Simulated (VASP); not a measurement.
# Sound and unsound inputs on TiPt3, part 3 of 3

Which changes to a sound input spoil a run on TiPt3, which are harmless, and which give a warning? All runs use LDA. The start is a cell from a database of measured crystal structures.

VASP 6.6.1; LDA; plane waves and PAW (Ti_sv, Pt).

Still holding for the runs below: The k-mesh is coarse for a metal.

So far. Step 6 (Full relaxation (LDA), changed input): It ends with forces that vanish by symmetry and a pressure of 0.97 GPa. Step 8 (Self-consistent run (LDA), changed input, try 2): Against the reference run the energy at zero smearing moves by +0.05 meV an atom and the pressure by -0.00 GPa.

The database entry behind the starting cell is an old determination (1943), so it need not match the best structure at ambient conditions.

## Step 9: Relaxing cell and atoms (LDA)

Properties are meant for the cell that this level of theory prefers, so cell and atoms are relaxed first (ISIF = 3) until forces and stress are small; EDIFFG sets the threshold.

Input file INCAR:

```
SYSTEM = TiPt3
PREC = Accurate
ENCUT = 400
EDIFF = 1E-06
NELM = 100
ISMEAR = -1
SIGMA = 0.05
LREAL = .FALSE.
ALGO = Normal
GGA = CA
NBANDS = 27
LASPH = .TRUE.
LORBIT = 11
LWAVE = .FALSE.
LCHARG = .FALSE.
KPAR = 4
IBRION = 2
NSW = 60
ISIF = 3
EDIFFG = -0.01
```

Input file POSCAR:

```
TiPt3
1.0
    3.8970000000      0.0000000000      0.0000000000
    0.0000000000      3.8970000000      0.0000000000
    0.0000000000      0.0000000000      3.8970000000
Ti Pt
1 3
Direct
    0.0000000000      0.0000000000      0.0000000000
    0.0000000000      0.5000000000      0.5000000000
    0.5000000000      0.0000000000      0.5000000000
    0.5000000000      0.5000000000      0.0000000000
```

Input file KPOINTS:

```
Automatic mesh
0
Gamma
5 5 5
0 0 0
```

PAW data sets: Ti_sv and Pt (LDA family, release 64).

On the command line:

```
> mpirun -np 4 vasp_std
```

The log of the run:

```text
[... set-up lines as in an earlier step ...]
 entering main loop
       N       E                     dE             d eps       ncg     rms          rms(c)
[... 16 cycles as in an earlier step ...]
   1 F= -.34608132E+02 E0= -.34599183E+02  d E =-.346081E+02
 curvature:   0.00 expect dE= 0.000E+00 dE for cont linesearch  0.000E+00
 trial: gam= 0.00000 g(F)=  0.000E+00 g(S)=  0.101E+00 ort = 0.000E+00 (trialstep = 0.100E+01)
 search vector abs. value=  0.101E+00
 bond charge predicted
       N       E                     dE             d eps       ncg     rms          rms(c)
DAV:   1    -0.360350682868E+02   -0.14269E+01   -0.36534E+01   559   0.526E+01    0.101E+01
DAV:   2    -0.347195668022E+02    0.13155E+01   -0.51025E+00   565   0.158E+01    0.485E+00
DAV:   3    -0.348351167508E+02   -0.11555E+00   -0.38133E+00   753   0.129E+01    0.536E+00
DAV:   4    -0.344998565581E+02    0.33526E+00   -0.18830E+00   686   0.888E+00    0.118E+00
DAV:   5    -0.345044665983E+02   -0.46100E-02   -0.57363E-02   747   0.164E+00    0.543E-01
DAV:   6    -0.345136178858E+02   -0.91513E-02   -0.19021E-02   835   0.498E-01    0.303E-01
DAV:   7    -0.345151910061E+02   -0.15731E-02   -0.19384E-03   726   0.246E-01    0.159E-01
DAV:   8    -0.345157450571E+02   -0.55405E-03   -0.10677E-03   784   0.123E-01    0.811E-02
DAV:   9    -0.345157561510E+02   -0.11094E-04   -0.90494E-05   667   0.638E-02    0.276E-02
DAV:  10    -0.345157575386E+02   -0.13875E-05   -0.44532E-06   551   0.140E-02    0.107E-02
DAV:  11    -0.345157573141E+02    0.22445E-06   -0.23200E-06   529   0.109E-02
   2 F= -.34515757E+02 E0= -.34507632E+02  d E =0.923751E-01
 trial-energy change:    0.092375  1 .order    0.097057   -0.100761    0.294875
 step:   0.2686(harm=  0.2547)  dis= 0.00000  next Energy=   -34.621757 (dE=-0.136E-01)
 bond charge predicted
       N       E                     dE             d eps       ncg     rms          rms(c)
DAV:   1    -0.354453845135E+02   -0.92963E+00   -0.19844E+01   556   0.398E+01    0.657E+00
DAV:   2    -0.347548442350E+02    0.69054E+00   -0.31542E+00   579   0.121E+01    0.476E+00
DAV:   3    -0.347967468673E+02   -0.41903E-01   -0.26165E+00   723   0.109E+01    0.302E+00
DAV:   4    -0.346093998629E+02    0.18735E+00   -0.60895E-01   648   0.478E+00    0.987E-01
DAV:   5    -0.346183630297E+02   -0.89632E-02   -0.29263E-02   778   0.111E+00    0.541E-01
DAV:   6    -0.346233769789E+02   -0.50139E-02   -0.24153E-02   804   0.806E-01    0.424E-01
DAV:   7    -0.346220629409E+02    0.13140E-02   -0.59884E-03   662   0.486E-01    0.705E-02
DAV:   8    -0.346220318926E+02    0.31048E-04   -0.25875E-04   648   0.122E-01    0.365E-02
DAV:   9    -0.346220248945E+02    0.69981E-05   -0.92259E-05   753   0.680E-02    0.145E-02
DAV:  10    -0.346220244424E+02    0.45208E-06   -0.85244E-06   562   0.198E-02
   3 F= -.34622024E+02 E0= -.34613249E+02  d E =-.138920E-01
 curvature:  -0.13 expect dE=-0.337E-05 dE for cont linesearch -0.337E-05
 trial: gam=-0.01595 g(F)=  0.409E-63 g(S)=  0.265E-04 ort = 0.163E-02 (trialstep = 0.854E+00)
 search vector abs. value=  0.706E-08
 reached required accuracy - stopping structural energy minimisation
```

Wall time 6.2 s (4 MPI ranks of Intel Xeon 6975P-C (Granite Rapids), shared host); peak memory 0.56 GiB.

OUTCAR, selected parts (step 9):

```text
   NELECT =      42.0000    total number of electrons

 E-fermi :  12.0291

 k-point     1 :       0.0000    0.0000    0.0000
  band No.  band energies     occupation
    ...
     16      10.2815      2.00000
     17      11.4847      1.99996
     18      12.0495      0.79922
     19      12.0495      0.79922
     20      12.0495      0.79922
     21      13.4424      0.00000
     22      13.4424      0.00000
     23      13.6107      0.00000
     24      13.6107      0.00000
     25      13.6107      0.00000
    ...

  Total       -0.0270550     -0.0270550     -0.0270550      0.0000000     -0.0000000      0.0000000
  in kB       -0.7444416     -0.7444416     -0.7444416      0.0000000     -0.0000000      0.0000000
  external PRESSURE =      -0.7444416 kB  Pullay stress =       0.0000000 kB

 POSITION                                       TOTAL-FORCE (eV/Angst)
 -----------------------------------------------------------------------------------
      0.00000      0.00000      0.00000         0.000000      0.000000      0.000000
     -0.00000      1.93797      1.93797        -0.000000      0.000000      0.000000
      1.93797     -0.00000      1.93797         0.000000     -0.000000      0.000000
      1.93797      1.93797      0.00000         0.000000      0.000000      0.000000
 -----------------------------------------------------------------------------------
    total drift:                                0.000000      0.000000      0.000000

  FREE ENERGIE OF THE ION-ELECTRON SYSTEM (eV)
  ---------------------------------------------------
  free  energy   TOTEN  =       -34.6220244424 eV

  energy  without entropy=      -34.6044737418  energy(sigma->0) =      -34.61324909

[... 8 parts as in an earlier step ...]

[... 10 further parts left out ...]
```

CONTCAR:

```
TiPt3
   1.00000000000000
     3.8759302856250395   -0.0000000000000000   -0.0000000000000000
    -0.0000000000000000    3.8759302856250395    0.0000000000000000
    -0.0000000000000000   -0.0000000000000000    3.8759302856250395
  Ti              Pt
     1     3
Direct
     0.0000000000000000    0.0000000000000000    0.0000000000000000
     0.0000000000000000    0.5000000000000000    0.5000000000000000
     0.5000000000000000    0.0000000000000000    0.5000000000000000
     0.5000000000000000    0.5000000000000000    0.0000000000000000
```

Step by step:

```
step  energy less that of the first step (eV)  largest force (eV/Å)  pressure (GPa)  volume (Å³)
   1                                   0.0000                0.0000           -4.52        59.18
   2                                   0.0924                0.0000           14.05        55.68
   3                                  -0.0139                0.0000           -0.07        58.23
```

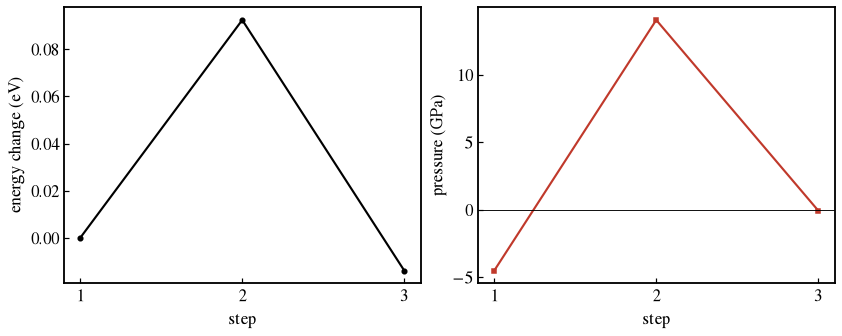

Energy and pressure along the relaxation.

```
conventional cell, symmetrised  before  after  change
                         a (Å)   3.897  3.876  -0.5 %
                         b (Å)   3.897  3.876  -0.5 %
                         c (Å)   3.897  3.876  -0.5 %
              volume (Å³/atom)   14.80  14.56  -1.6 %
```

The relaxed structure:

```xyz
4
Lattice="3.8759 0.0000 0.0000 0.0000 3.8759 0.0000 0.0000 0.0000 3.8759" Properties=species:S:1:pos:R:3 pbc="T T T"
Ti    0.0000    0.0000    0.0000
Pt    0.0000    1.9380    1.9380
Pt    1.9380    0.0000    1.9380
Pt    1.9380    1.9380    0.0000
```

Numbers from this step:

| Item | Value |
| --- | --- |
| free energy (TOTEN) | -34.62 eV |
| energy at zero smearing | -34.61 eV |
| Fermi energy | 12.03 eV |
| pressure | -0.07444 GPa |
| SCF cycles over all ionic steps | 37 |

It ends with forces that vanish by symmetry and a pressure of -0.07 GPa.

## Step 10: The runs together

| changed | job | ended | energy (meV/atom) | pressure (GPa) | volume (%) |
| --- | --- | --- | --- | --- | --- |
| ISMEAR = 1, SIGMA = 0.1, NELECT = 41.0 | single point | converged, with a warning or advice | - | - | - |
| ENCUT = 40 | single point | refused | - | - | - |
| AMIX = 0.2, BMIX = 0.0001, AMIX_MAG = 0.8, BMIX_MAG = 0.0001 | single point | converged | +0.00 | -0.03 | - |
| PSTRESS = 10 | relaxation | converged | - | - | -0.4 |
| NELM = 81, NSW = 1 | relaxation | not converged | - | - | - |
| ISMEAR = 0, SIGMA = 0.1 | single point | converged | +0.05 | -0.00 | - |

## Step 11: Results

| Property | Result |
| --- | --- |
| ISMEAR = 1, SIGMA = 0.1, NELECT = 41.0 (single point) | converged, with a warning or advice |
| ENCUT = 40 (single point) | refused |
| AMIX = 0.2, BMIX = 0.0001, AMIX_MAG = 0.8, BMIX_MAG = 0.0001 (single point) | converged, +0.00 meV/atom |
| PSTRESS = 10 (relaxation) | converged, volume -0.4 % |
| NELM = 81, NSW = 1 (relaxation) | not converged |
| ISMEAR = 0, SIGMA = 0.1 (single point) | converged, +0.05 meV/atom |

What this shows: Changes that show themselves, by a stop, a warning or no convergence: ISMEAR = 1, SIGMA = 0.1, NELECT = 41.0; ENCUT = 40; NELM = 81, NSW = 1 (where several settings stand together, the step names the one at fault, if it is known). Changes that hold a target pressure, which moves the volume as a physical condition: PSTRESS = 10. Changes with no effect beyond 1 meV an atom and 0.1 GPa here: AMIX = 0.2, BMIX = 0.0001, AMIX_MAG = 0.8, BMIX_MAG = 0.0001; ISMEAR = 0, SIGMA = 0.1. Differences of single points are from the reference run, and of volumes from the sound relaxation. The k-sampling is coarse for a metal, so the Fermi level, pressures and the shape of the cell carry errors.

[Lines on the potential files, build, host, timing and source positions are cut from VASP's logs without a mark.]

[Logs are printed without paths, hosts, clocks, repeated set-up lines and the standing remarks that a program may print on its own settings, such as how far it seeks lower states.]

[Hosts, paths, dates, database ids (printed as entryN), source tags and the programs' standing remarks are cut or masked in the printed files.]

[A measured line is paired with the nearest computed mode of its activity, which favours agreement.]

[In band tables of VASP the shares of atoms and orbitals are scaled to a sum of 1 inside the atoms' spheres.]
